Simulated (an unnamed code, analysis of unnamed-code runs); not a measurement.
**C_i (7-fold void) in MgB2C2 (Pnnm), charge −1**

Wanted: the geometry of C_i (7-fold void) at charge −1 in MgB2C2 (Pnnm), and the states that it brings. We take a cell of 60 host atoms with 1 C put in.

Main program and level: unnamed code; plane-wave PAW DFT, PBEsol; relaxation and single points of a defect supercell at fixed charge in a uniform background.

### Step 1. Starting point

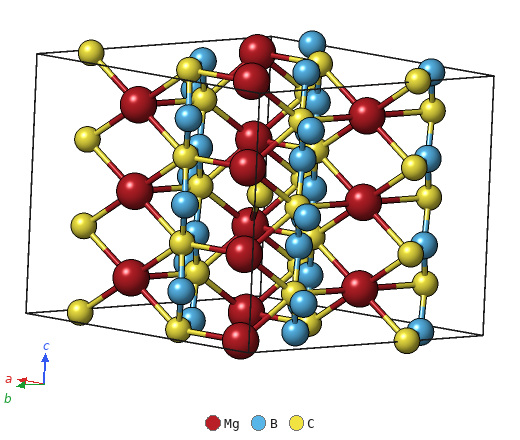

The cell as given, from a free direction (magnesium red, boron blue, carbon yellow). Some periodic images of atoms are drawn too.

The cell holds 61 atoms: 12 Mg, 24 B and 25 C. Its edges and angles: a = 8.528 Å, b = 8.528 Å, c = 8.298 Å, α = 90.0°, β = 90.0°, γ = 65.6°. It derives from MgB2C2 (space group Pnnm). Nearest the centre at fractional (0.770, 0.185, 0.168): C61 at 0.00 Å, C15 at 2.12 Å, B32 at 2.12 Å, C13 at 2.12 Å, B6 at 2.12 Å, B12 at 2.13 Å, C38 at 2.25 Å, C18 at 2.26 Å. The cell carries charge −1.

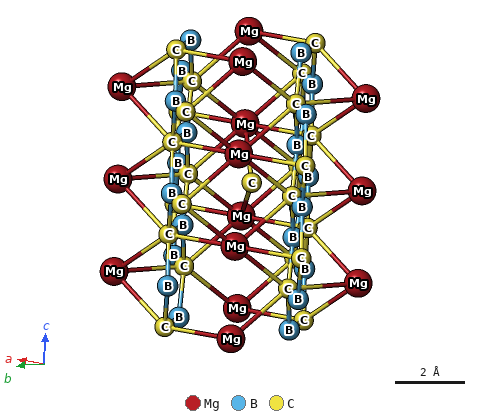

The atoms within 5 Å of the centre.

Structure file:

```xyz
61
Lattice="4.6171 7.1705 0.0000 -4.6171 7.1705 0.0000 0.0000 0.0000 8.2978" Properties=species:S:1:pos:R:3 pbc="T T T"
Mg   -2.3086    3.5853    1.3830
Mg    2.3086    3.5853    1.3830
Mg    0.0000    0.0000    0.0000
Mg    0.0000    7.1705    0.0000
B    -0.5350    5.2316    1.3830
B    -0.5350   12.4022    1.3830
B     0.5350    1.9389    1.3830
B     0.5350    9.1095    1.3830
B    -1.7736    8.8169    0.0000
B     2.8435    8.8169    0.0000
B    -2.8435    5.5242    0.0000
B     1.7736    5.5242    0.0000
C    -0.9958    1.5834    1.3830
C    -0.9958    8.7539    1.3830
C     0.9958    5.5872    1.3830
C     0.9958   12.7577    1.3830
C    -1.3127    5.1686    0.0000
C     3.3044    5.1686    0.0000
C    -3.3044    9.1724    0.0000
C     1.3127    9.1724    0.0000
Mg   -2.3086    3.5853    4.1489
Mg    2.3086    3.5853    4.1489
Mg    0.0000    0.0000    2.7659
Mg    0.0000    7.1705    2.7659
B    -0.5350    5.2316    4.1489
B    -0.5350   12.4022    4.1489
B     0.5350    1.9389    4.1489
B     0.5350    9.1095    4.1489
B    -1.7736    8.8169    2.7659
B     2.8435    8.8169    2.7659
B    -2.8435    5.5242    2.7659
B     1.7736    5.5242    2.7659
C    -0.9958    1.5834    4.1489
C    -0.9958    8.7539    4.1489
C     0.9958    5.5872    4.1489
C     0.9958   12.7577    4.1489
C    -1.3127    5.1686    2.7659
C     3.3044    5.1686    2.7659
C    -3.3044    9.1724    2.7659
C     1.3127    9.1724    2.7659
Mg   -2.3086    3.5853    6.9148
Mg    2.3086    3.5853    6.9148
Mg    0.0000    0.0000    5.5318
Mg    0.0000    7.1705    5.5318
B    -0.5350    5.2316    6.9148
B    -0.5350   12.4022    6.9148
B     0.5350    1.9389    6.9148
B     0.5350    9.1095    6.9148
B    -1.7736    8.8169    5.5318
B     2.8435    8.8169    5.5318
B    -2.8435    5.5242    5.5318
B     1.7736    5.5242    5.5318
C    -0.9958    1.5834    6.9148
C    -0.9958    8.7539    6.9148
C     0.9958    5.5872    6.9148
C     0.9958   12.7577    6.9148
C    -1.3127    5.1686    5.5318
C     3.3044    5.1686    5.5318
C    -3.3044    9.1724    5.5318
C     1.3127    9.1724    5.5318
C     2.7017    6.8437    1.3918
```

Known beforehand: the electronic dielectric constant, (10.49, 6.47, 9.36), and the static one, (15.97, 10.30, 13.23), from a response run on this crystal (DFPT, PBEsol) at that run's own cell.

The cell's shortest repeat is 8.3 Å.

The total moment is held at 1 μB.

### Step 2. Geometry, PBEsol

Random displacements of about 0.05 Å break the site symmetry at the start, so that the relaxation can reach a distorted minimum if there is one. Forces are taken at the zone centre alone. The cell holds 1 electron more than the neutral one, with a uniform background that keeps it neutral on the whole. The electron count is odd, so at least one spin is unpaired; this run locks the moment at 1 μB.

qm1_M1.relax_smeared/input.yaml reads:

```yaml
crystal:
  lattice:
    - [4.61713647, 7.17054466, 0.0]
    - [-4.61713647, 7.17054466, 0.0]
    - [0.0, 0.0, 2.76592291]
  atoms:
    - { symbol: Mg, position: [0.0, 0.5, 0.5] }
    - { symbol: Mg, position: [0.5, 0.0, 0.5] }
    - { symbol: Mg, position: [0.0, 0.0, 0.0] }
    - { symbol: Mg, position: [0.5, 0.5, 0.0] }
    - { symbol: B, position: [0.30686821, 0.42273103, 0.5] }
    - { symbol: B, position: [0.80686821, 0.92273103, 0.5] }
    - { symbol: B, position: [0.19313179, 0.07726897, 0.5] }
    - { symbol: B, position: [0.69313179, 0.57726897, 0.5] }
    - { symbol: B, position: [0.42273103, 0.80686821, 0.0] }
    - { symbol: B, position: [0.92273103, 0.30686821, 0.0] }
    - { symbol: B, position: [0.07726897, 0.69313179, 0.0] }
    - { symbol: B, position: [0.57726897, 0.19313179, 0.0] }
    - { symbol: C, position: [0.002565, 0.21825059, 0.5] }
    - { symbol: C, position: [0.502565, 0.71825059, 0.5] }
    - { symbol: C, position: [0.497435, 0.28174941, 0.5] }
    - { symbol: C, position: [0.997435, 0.78174941, 0.5] }
    - { symbol: C, position: [0.21825059, 0.502565, 0.0] }
    - { symbol: C, position: [0.71825059, 0.002565, 0.0] }
    - { symbol: C, position: [0.28174941, 0.997435, 0.0] }
    - { symbol: C, position: [0.78174941, 0.497435, 0.0] }
  supercell: [1, 1, 3]
  defects:
    - { interstitial: { symbol: C, position: [0.769781, 0.184633, 0.167734] } }
total_charge: -1
basis:
  ecutwfc: 420
  xc_grid: 2
hamiltonian:
  xc: pbesol
  pseudopotentials: { kind: paw, paw: { folder: soft_1 }, xc_functional: pbe }
kpoints:
  mp_grid: { grid: [1, 1, 1] }
magnetization:
  spin_polarized: true
  initial_magnetization: 1
  spin_locking: { lock_magnetization: hard }
scf:
  occupations: { method: fermi_dirac, width: 0.01 }
  max_iter: 100
output:
  forces: true
  charged_corrections:
    epsilon: [10.49, 6.47, 9.36]
    static_epsilon: [15.97, 10.3, 13.23]
relax:
  f_tol: 0.01
  max_steps: 80
  random_displacement: { amplitude: 0.05, seed: 3538 }
checkpoint:
  write: "../qm1_M1.relax_smeared.run"
  compress: false
  write_wavefunctions: true
  write_every: 100000
```

Command:

```
> dft run input.yaml --threads 4 --pin off --max-ram 7536MiB --backend cpu --events-out ev --progress --plain --runs-dir out
```

Numbers of over 12 decimals in the logs are rounded to 6 here.

The log of the run:

```text
[... repeated set-up lines and file paths are left out, and long positions are rounded to six places ...]
Engine: dft, aarch64-unknown-linux-gnu
Pseudopotentials: kind: paw
Pseudopotential: Mg, paw, valence charge 10, recommended cutoff 420 eV (normal), soft_1/Mg.paw
Pseudopotential: B, paw, valence charge 3, recommended cutoff 420 eV (normal), soft_1/B.paw
Pseudopotential: C, paw, valence charge 4, recommended cutoff 420 eV (normal), soft_1/C.paw
Functional definition: PBEsol
  exchange = pbesol_x
  correlation = pbesol_c
Crystal: 61 atoms, lattice volume = 549.435 Å³
Basis set: ecut = 420 eV, 10723 PW (Γ), exchange–correlation on 120×120×120 points (8 copies of the dense FFT grid, shifted against one another)
Bands: 208, of which v1, the nominal top of the filled ones, is band 147 counted from 1 (146 counted from 0)
Symmetry: 1 space group operations
k-points: 1
Non-local potential: Mg, projectors of the file, l = 0: 3, l = 1: 2, l = 2: 1
Non-local potential: B, projectors of the file, l = 0: 2, l = 1: 2, l = 2: 1
Non-local potential: C, projectors of the file, l = 0: 2, l = 1: 2, l = 2: 1
PAW form: soft (Blöchl's): semilocal exchange-correlation on the pseudo side does not see the compensation charge
PAW frozen core: Mg, regenerated for the run's functional, and the local potential with it (the file was generated under x = pbe(κ = 0.804, μ = 0.219515), c = pbe(β = 0.066725))
PAW frozen core: B, regenerated for the run's functional, and the local potential with it (the file was generated under x = pbe(κ = 0.804, μ = 0.219515), c = pbe(β = 0.066725))
PAW frozen core: C, regenerated for the run's functional, and the local potential with it (the file was generated under x = pbe(κ = 0.804, μ = 0.219515), c = pbe(β = 0.066725))
PAW one-centre angular grid: Mg, 110 points (default); XC on 64 Gauss nodes
PAW one-centre angular grid: B, 110 points (default); XC on 64 Gauss nodes
PAW one-centre angular grid: C, 110 points (default); XC on 64 Gauss nodes
Initial density: superposition of atomic densities (chi_scale 0.1, normalization cell, long waves kept (reshape's long-wave potential 0.10 eV rms))
Starting moments: Σ|m| = 1 μB on 61 of 61 sites
Initial wavefunctions: pseudopotential atomic-orbital guess
Functional: x = pbesol(κ = 0.804, μ = 0.123457), c = pbesol(β = 0.046)
SCF iter   1: F=—  HF=-32794.687423 eV  |F-HF|=—  |Δ(HF+E_count)|=         —  Δρ=5.44e-2 (↑5.29e-2 ↓5.44e-2)  dr2=8.25e1  dr2_m=3.56e-2  M=1.000 μB ∫|m|=1.006 μB  β_m=0.30  ethr=3.10e-3  ⟨swp⟩=6.0  Hψ=1760  notcnv=0  defer=42
preconditioner: auto → Resta (q_TF=auto, 2.457 Å⁻¹)  ε∞=3.9  [insulator: Δε(μ)=0.204 eV  Ē_g=12.994 eV  σ=0.010 eV  W_gap=1.00  n_scr=148 (ndim 8)  ℏωp=22.2 eV  f_vac=0.000  D(μ)=0.01/eV (n_scr^D=0)  ε∞_Penn≈3.9]
spin=Collinear: Resta preconditioning applied to the charge; magnetization (m = ρ↑ − ρ↓) channel mixes plain (no charge-response kernel on spin).
SCF iter   2: F=—  HF=-32778.747776 eV  |F-HF|=—  |Δ(HF+E_count)|=    1.59e1  Δρ=3.49e-2 (↑3.43e-2 ↓3.49e-2)  dr2=3.16e1  dr2_m=3.71e-2  M=1.000 μB ∫|m|=1.015 μB  β_m=0.52  ethr=3.10e-3  ⟨swp⟩=3.0  Hψ=678  notcnv=0  defer=110
SCF iter   3: F=—  HF=-32768.418031 eV  |F-HF|=—  |Δ(HF+E_count)|=    1.03e1  Δρ=9.78e-3 (↑9.62e-3 ↓9.78e-3)  dr2=3.17e0  dr2_m=2.07e-3  M=1.000 μB ∫|m|=1.073 μB  β_m=0.55  ethr=3.10e-3  ⟨swp⟩=3.0  Hψ=700  notcnv=0  defer=110
SCF iter   4: F=—  HF=-32767.716385 eV  |F-HF|=—  |Δ(HF+E_count)|=   7.02e-1  Δρ=3.97e-3 (↑3.97e-3 ↓3.30e-3)  dr2=4.86e-1  dr2_m=2.88e-3  M=1.000 μB ∫|m|=1.107 μB  β_m=0.58  ethr=1.08e-3  ⟨swp⟩=4.0  Hψ=484  notcnv=0  defer=110
SCF iter   5: F=—  HF=-32767.646648 eV  |F-HF|=—  |Δ(HF+E_count)|=   6.97e-2  Δρ=1.20e-3 (↑1.16e-3 ↓1.20e-3)  dr2=3.80e-2  dr2_m=1.80e-4  M=1.000 μB ∫|m|=1.122 μB  β_m=0.79  ethr=1.66e-4  ⟨swp⟩=3.0  Hψ=580  notcnv=0  defer=110
SCF iter   6: F=—  HF=-32767.650450 eV  |F-HF|=—  |Δ(HF+E_count)|=   3.80e-3  Δρ=4.04e-4 (↑4.04e-4 ↓3.76e-4)  dr2=5.70e-3  dr2_m=3.26e-5  M=1.000 μB ∫|m|=1.135 μB  β_m=0.74  ethr=1.30e-5  ⟨swp⟩=3.0  Hψ=519  notcnv=0  defer=110
SCF iter   7: F=—  HF=-32767.650250 eV  |F-HF|=—  |Δ(HF+E_count)|=   2.00e-4  Δρ=1.41e-4 (↑1.41e-4 ↓1.33e-4)  dr2=4.40e-4  dr2_m=3.66e-6  M=1.000 μB ∫|m|=1.136 μB  β_m=0.87  ethr=1.95e-6  ⟨swp⟩=2.0  Hψ=492  notcnv=0  defer=110
SCF iter   8: F=—  HF=-32767.650571 eV  |F-HF|=—  |Δ(HF+E_count)|=   3.21e-4  Δρ=4.88e-5 (↑4.88e-5 ↓4.71e-5)  dr2=7.72e-5  dr2_m=5.53e-7  M=1.000 μB ∫|m|=1.136 μB  β_m=0.86  ethr=1.50e-7  ⟨swp⟩=2.0  Hψ=565  notcnv=0  defer=110
SCF iter   9: F=—  HF=-32767.650576 eV  |F-HF|=—  |Δ(HF+E_count)|=   4.26e-6  Δρ=1.52e-5 (↑1.52e-5 ↓1.34e-5)  dr2=7.03e-6  dr2_m=6.03e-8  M=1.000 μB ∫|m|=1.136 μB  β_m=0.82  ethr=2.63e-8  ⟨swp⟩=2.0  Hψ=491  notcnv=0  defer=110
SCF iter  10: F=—  HF=-32767.650575 eV  |F-HF|=—  |Δ(HF+E_count)|=   2.17e-7  Δρ=5.10e-6 (↑4.57e-6 ↓5.10e-6)  dr2=6.44e-7  dr2_m=7.52e-9  M=1.000 μB ∫|m|=1.136 μB  β_m=0.83  ethr=8.53e-10  ⟨swp⟩=4.0  Hψ=992  notcnv=0
SCF iter  11: F=-32767.650576 eV  HF=-32767.650576 eV  |F-HF|=1.10e-9  |Δ(HF+E_count)|=   7.76e-8  Δρ=1.55e-6 (↑1.55e-6 ↓1.36e-6)  dr2=4.98e-8  dr2_m=9.94e-10  M=1.000 μB ∫|m|=1.136 μB  ethr=2.20e-10  ⟨swp⟩=3.0  Hψ=804  notcnv=0
SCF 1 converged in 11 iterations: F = -32767.650576 eV  dr2 = 4.98e-8
  greatest PAW one-centre occupation: 1.000 electrons in one spin orbital (limit 2), on the Mg atom at site 3 (counted from 0), in its partial waves of l = 0
relax step   1: F+E_penalty+E_count = -32767.65057552 eV  Δ(F+E_penalty+E_count) = +0.000e0 eV  max|allowed force component| = 2.481e0 eV/Å  Δτ_max = 0.0000 Å  (11 SCF iters, dr2 threshold 2.50e-6 eV, accepted)
[... the SCF cycles and remarks between the steps are left out from here to the last step ...]
relax step   2: F+E_penalty+E_count = -32769.63673433 eV  Δ(F+E_penalty+E_count) = -1.986e0 eV  max|allowed force component| = 1.192e0 eV/Å  Δτ_max = 0.1482 Å  (7 SCF iters, dr2 threshold 1.00e-4 eV, accepted)
relax step   3: F+E_penalty+E_count = -32770.33153862 eV  Δ(F+E_penalty+E_count) = -6.948e-1 eV  max|allowed force component| = 1.541e0 eV/Å  Δτ_max = 0.2000 Å  (7 SCF iters, dr2 threshold 8.88e-5 eV, accepted)
relax step   4: F+E_penalty+E_count = -32770.81327509 eV  Δ(F+E_penalty+E_count) = -4.817e-1 eV  max|allowed force component| = 1.979e0 eV/Å  Δτ_max = 0.1951 Å  (7 SCF iters, dr2 threshold 1.00e-4 eV, accepted)
relax step   5: F+E_penalty+E_count = -32771.28772274 eV  Δ(F+E_penalty+E_count) = -4.744e-1 eV  max|allowed force component| = 1.411e0 eV/Å  Δτ_max = 0.1954 Å  (6 SCF iters, dr2 threshold 1.00e-4 eV, accepted)
relax step   6: F+E_penalty+E_count = -32771.68599871 eV  Δ(F+E_penalty+E_count) = -3.983e-1 eV  max|allowed force component| = 1.746e0 eV/Å  Δτ_max = 0.1933 Å  (7 SCF iters, dr2 threshold 1.00e-4 eV, accepted)
relax step   7: F+E_penalty+E_count = -32772.00565113 eV  Δ(F+E_penalty+E_count) = -3.197e-1 eV  max|allowed force component| = 6.085e-1 eV/Å  Δτ_max = 0.2000 Å  (7 SCF iters, dr2 threshold 1.00e-4 eV, accepted)
relax step   8: F+E_penalty+E_count = -32772.10685629 eV  Δ(F+E_penalty+E_count) = -1.012e-1 eV  max|allowed force component| = 3.863e-1 eV/Å  Δτ_max = 0.1626 Å  (7 SCF iters, dr2 threshold 4.50e-5 eV, accepted)
relax step   9: F+E_penalty+E_count = -32772.05333384 eV  Δ(F+E_penalty+E_count) = +5.352e-2 eV  max|allowed force component| = 2.895e-1 eV/Å  Δτ_max = 0.0918 Å  (6 SCF iters, dr2 threshold 1.81e-5 eV, rejected (line search))
relax step  10: F+E_penalty+E_count = -32772.13827540 eV  Δ(F+E_penalty+E_count) = -3.142e-2 eV  max|allowed force component| = 1.860e-1 eV/Å  Δτ_max = 0.0452 Å  (8 SCF iters, accepted)
relax step  11: F+E_penalty+E_count = -32772.15036310 eV  Δ(F+E_penalty+E_count) = -1.209e-2 eV  max|allowed force component| = 8.361e-2 eV/Å  Δτ_max = 0.0440 Å  (6 SCF iters, dr2 threshold 8.02e-6 eV, accepted)
relax step  12: F+E_penalty+E_count = -32772.15193817 eV  Δ(F+E_penalty+E_count) = -1.575e-3 eV  max|allowed force component| = 2.716e-2 eV/Å  Δτ_max = 0.0105 Å  (6 SCF iters, dr2 threshold 1.41e-6 eV, accepted)
relax step  13: F+E_penalty+E_count = -32772.15266951 eV  Δ(F+E_penalty+E_count) = -7.313e-4 eV  max|allowed force component| = 3.604e-2 eV/Å  Δτ_max = 0.0059 Å  (6 SCF iters, accepted)
relax step  14: F+E_penalty+E_count = -32772.15280759 eV  Δ(F+E_penalty+E_count) = -1.381e-4 eV  max|allowed force component| = 5.429e-3 eV/Å  Δτ_max = 0.0038 Å  (6 SCF iters, dr2 threshold 1.37e-7 eV, accepted)
iter 1 solved again at ethr=1.00e-12 eV; its pass at ethr=3.10e-3 eV (dr2=2.24e-9 eV) is discarded
SCF iter   1: F=—  HF=-32772.152808 eV  |F-HF|=—  |Δ(HF+E_count)|=         —  Δρ=3.42e-7 (↑3.42e-7 ↓3.05e-7)  dr2=2.22e-9  dr2_m=4.89e-11  M=1.000 μB ∫|m|=1.131 μB  β_m=0.30  ethr=1.00e-12  ⟨swp⟩=2.0  Hψ=1397  notcnv=0  defer=106
SCF iter   2: F=-32772.152808 eV  HF=-32772.152808 eV  |F-HF|=2.04e-10  |Δ(HF+E_count)|=  1.60e-10  Δρ=2.55e-7 (↑2.55e-7 ↓2.36e-7)  dr2=1.22e-9  dr2_m=3.74e-11  M=1.000 μB ∫|m|=1.131 μB  ethr=1.00e-12  ⟨swp⟩=1.5  Hψ=522  notcnv=0
SCF 15 converged in 2 iterations: F = -32772.152808 eV  dr2 = 1.22e-9
relax step  15: F+E_penalty+E_count = -32772.15280759 eV  Δ(F+E_penalty+E_count) = -3.129e-10 eV  max|allowed force component| = 5.424e-3 eV/Å  Δτ_max = 0.0000 Å  (2 SCF iters, accepted)
NSCF: frozen V_eff on 1 k-points
the band table was solved once a step of the walk had ended and its energy, with any forces and stress, was formed, with the checks that follow a solve (1759 applications of the Hamiltonian). They found nothing against the state; [...]
SCF converged after 2 iterations
Magnetization: 1.0000 μB (147.0000 up, 146.0000 down)
Absolute magnetization: 1.1300 μB (∫|ρ↑−ρ↓|, with the PAW one-centre terms)
Spin contamination: 0.0027 ħ² per cell (⟨S²⟩ above its minimum at these occupations)
Per-site moments (μB) at R_I (Å): [(0.00720379, 0.864915), (0.000648142, 0.930583), (0.00598485, 0.882939), [... 58 left out ...]
Free energy (F): -32772.152808 eV
Harris-Foulkes:  -32772.152808 eV  (|F-HF|=2.04e-10)
Internal energy: -32772.152808 eV  (E = F + TS)
E sigma→0 (E₀):  -32772.152808 eV
Fermi energy:    8.586276 (↑ 9.074484, ↓ 8.516008) eV
--- Per-component energies (eV) ---
  E_band       = -3604.718412
  E_kinetic    = 4270.438859
  E_local      = -23464.022699  (includes V_loc(G=0)·N_el)
  E_nonlocal   = 3120.727476
  E_hartree    = 8016.199986
  E_xc         = -2296.923113
  E_vxc        = -2818.838738  (∫ρ·V_xc dr)
  E_paw        = -7671.288326  (= ΣΔE_a)
  E_vpaw       = -745.421557  (= ΣTr[D̂ρ^β])
  E_aug_tail   = -0.001006  (compensation charges beyond the density's cutoff)
  E_ewald      = -14748.870907
  E_core_change = 1.586922  (= ΣΔE_core)
  E_smearing   = -0.000000  (= −TS)
  E_closure    = -0.000000  (closes the sum)
  E_deformation_potential = -16.804621  (in the stress; not in F)
  Σ components = -32772.152808   (vs F -32772.152808, Δ=0.00e0)
--- Forces (eV/Å), atoms counted from 1 ---
  atom   1  Mg    -0.00063986    -0.00151250     0.00013363
  atom   2  Mg    -0.00062164    -0.00029650    -0.00010258
  atom   3  Mg    -0.00034002    -0.00196426    -0.00037630
  [... 2 atoms left out ...]
  atom   6  B      0.00195167    -0.00069953    -0.00011667
  [... 5 atoms left out ...]
  atom  12  B      0.00086274    -0.00040258    -0.00096374
  atom  13  C      0.00535038     0.00081586    -0.00097751
  [... 1 atom left out ...]
  atom  15  C      0.00011956     0.00002643    -0.00017391
  [... 2 atoms left out ...]
  atom  18  C     -0.00044676     0.00161494     0.00159121
  [... 4 atoms left out ...]
  atom  23  Mg    -0.00004141    -0.00223003     0.00050082
  [... 8 atoms left out ...]
  atom  32  B      0.00078963    -0.00049312     0.00104545
  [... 5 atoms left out ...]
  atom  38  C     -0.00047016     0.00158392    -0.00176220
  [... 22 atoms left out ...]
  atom  61  C     -0.00002016    -0.00010737     0.00036657
  max |Σ_I F_I| component: 3.93e-5 eV/Å
--- Charged-cell corrections in eV (Makov–Payne, q = -1.000 e, ε = [15.970, 10.300, 13.230]) ---
  F (periodic)     = -32772.152808  (uncorrected; the corrections below are reported, never added to it)
  E_corr1          = +0.193788  (monopole, q²α_M/2ε̄L, of the cell on which ε is isotropic)
  F Makov-Payne    = -32771.959020  (F + E_corr1; no measured alignment; for a localised charge, not one spread in a band: unchecked)
  no potential alignment in this run, which stands beside a crystal: run the host's input off dft write-host-input, and read the two finished runs by dft place-levels (neither reads a slab, a wire or a sheet, whose cell leaves a vacuum)
--- Band table (eV) ---
  k-point 0 ↑: bands = ["-66.7282", "-66.7253", "-66.6989", "-66.6782", [... 200 left out ...] "17.0825", "17.1392", "17.1831", "17.4413"]
  k-point 0 ↓: bands = ["-66.7274", "-66.7245", "-66.6981", "-66.6781", [... 200 left out ...] "17.1024", "17.1577", "17.1986", "17.4515"]
--- Relaxed structure (15 steps of the walk, 14 accepted, 0 SCFs on fresh bases) ---
  F+E_penalty+E_count = -32772.15280759 eV   max|allowed force component| = 5.424e-3 eV/Å
  atoms:
    - { symbol: Mg, position: [-0.013216, 0.526732, 0.166385] }
    - { symbol: Mg, position: [0.505687, -0.015669, 0.166383] }
    - { symbol: Mg, position: [-0.008936, -0.000271, -0.002400] }
    [... 2 atoms left out ...]
    - { symbol: B, position: [0.801756, 0.917410, 0.166383] }
    [... 5 atoms left out ...]
    - { symbol: B, position: [0.571910, 0.186637, -0.000182] }
    - { symbol: C, position: [0.046561, 0.262238, 0.166390] }
    [... 1 atom left out ...]
    - { symbol: C, position: [0.493890, 0.274978, 0.166382] }
    [... 2 atoms left out ...]
    - { symbol: C, position: [0.711222, -0.008873, -0.001008] }
    [... 4 atoms left out ...]
    - { symbol: Mg, position: [-0.008943, -0.000258, 0.335160] }
    [... 8 atoms left out ...]
    - { symbol: B, position: [0.571910, 0.186636, 0.332945] }
    [... 5 atoms left out ...]
    - { symbol: C, position: [0.711224, -0.008873, 0.333773] }
    [... 22 atoms left out ...]
    - { symbol: C, position: [0.897857, 0.208080, 0.166375] }
```

Wall time 74 s (4 threads of Arm Neoverse V2, shared host); peak memory 0.97 GiB; 4.7 min of CPU time.

[end of part 1 of 2]

[Logs are printed without paths, hosts, clocks, repeated set-up lines and the standing remarks that a program may print on its own settings, such as how far it seeks lower states.]

[Hosts, paths, dates, database ids (printed as entryN), source tags and the programs' standing remarks are cut or masked in the printed files.]

[A defect's name tells the site on which it was built; relaxed atoms can leave that site.]

[For some hosts the program warned that the k-mesh of the response run may be too coarse for force constants and the static dielectric constant; such warnings are not shown here.]
